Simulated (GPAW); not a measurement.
LiVO2 (P4/mmm), O K edge of atom 5, with 2 Li at 1.96 Å and 4 V at 2.14 Å (distorted octahedral, site symmetry 4/mmm). Method: GPAW, LDA + U (V 3 eV), full core hole (charged cell), 16-atom cell with 5.0 Å between holes, 4×4×3 k points, dipole transitions, Gaussian full width 0.9 eV up to 4 eV, rising linearly to 3.5 eV at 25 eV.

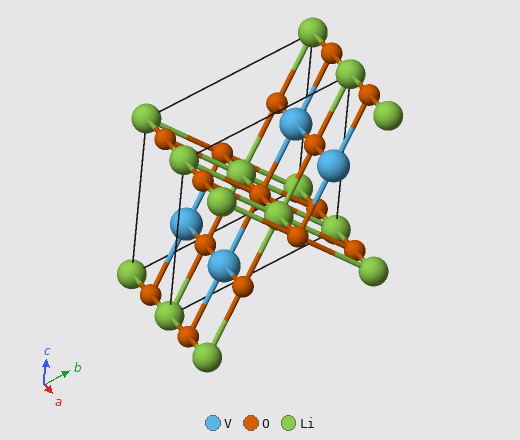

The structure (vanadium blue, oxygen orange, lithium green). 2×1×1 cells are drawn. Some periodic images of atoms are drawn too.

```xyz
8
Lattice="3.0295 3.0295 0.0000 0.0000 3.0295 3.9180 3.0295 0.0000 3.9180" Properties=species:S:1:pos:R:3 pbc="T T T"
V     1.5148    1.5148    1.9590
V     4.5443    4.5443    5.8770
O     1.5148    1.5148    0.0000
O     1.5148    1.5148    3.9180
O     3.0295    3.0295    1.9590
O     3.0295    3.0295    5.8770
Li    0.0000    0.0000    0.0000
Li    3.0295    3.0295    3.9180
```

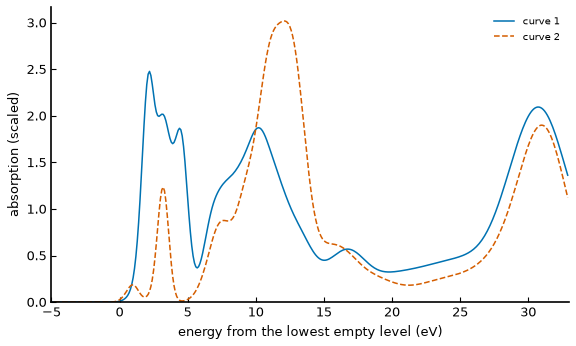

Energy from the lowest empty level; a common scale on which the isotropic spectrum has a mean of 1 over the first 20 eV.

Q: The curves are for the electric vector along different Cartesian axes of the cell as given, averaged over the symmetry-equivalent atoms. Which is which?

Curve 1: along x (⊥ c) (the other in-plane axis gives the same curve within 3 %), main maxima 2.2 eV (2.48), 4.4 eV (1.87) and 10.2 eV (1.87). Curve 2: along z (c), main maxima 1.0 eV (0.19), 3.2 eV (1.23) and 12.1 eV (3.02). A K edge sees empty p states; the first features are O p mixed into the empty d states of the V neighbours, and the broad ones above probably into the cations' higher empty bands. Each direction probes the empty orbitals that point along it. The hole lies in one spin channel, while the script sums the empty states of both and takes the lower zero; where the two channels are split, this blurs and shifts the curve. The crystal has 2 inequivalent O sites and not all are shown here, while a measurement adds them all.

What the underlying runs cost (GPAW, LDA+U, spin-polarised, LiVO2, cutoff 500 eV), all on 4 MPI ranks of Intel Xeon Platinum 8488C (Sapphire Rapids), shared host:

| run | atoms | k-mesh | spectrum's k-mesh | empty bands | core hole | wall time |
| --- | --- | --- | --- | --- | --- | --- |
| SCF | 8 | 7×7×7 | – | – | – | 3.6 min |
| core-level spectrum | 16 | 3×3×3 | 4×4×3 | 109 | FCH | 1.9 min |

[Banner, clock and machine lines of the logs are left out without a mark of their own.]

[Logs are printed without paths, hosts, clocks, repeated set-up lines and the standing remarks that a program may print on its own settings, such as how far it seeks lower states.]

[Hosts, paths, dates, database ids (printed as entryN), source tags and the programs' standing remarks are cut or masked in the printed files.]

[Lists of maxima count a maximum above −3 eV only where it reaches 4 % of the highest in the window and stands out from its surroundings by 2 % of it (1.5 % where it reaches 55 %); shoulders and weaker maxima are passed over, and of the rest the first, up to two pre-edge ones and the few strongest are named.]
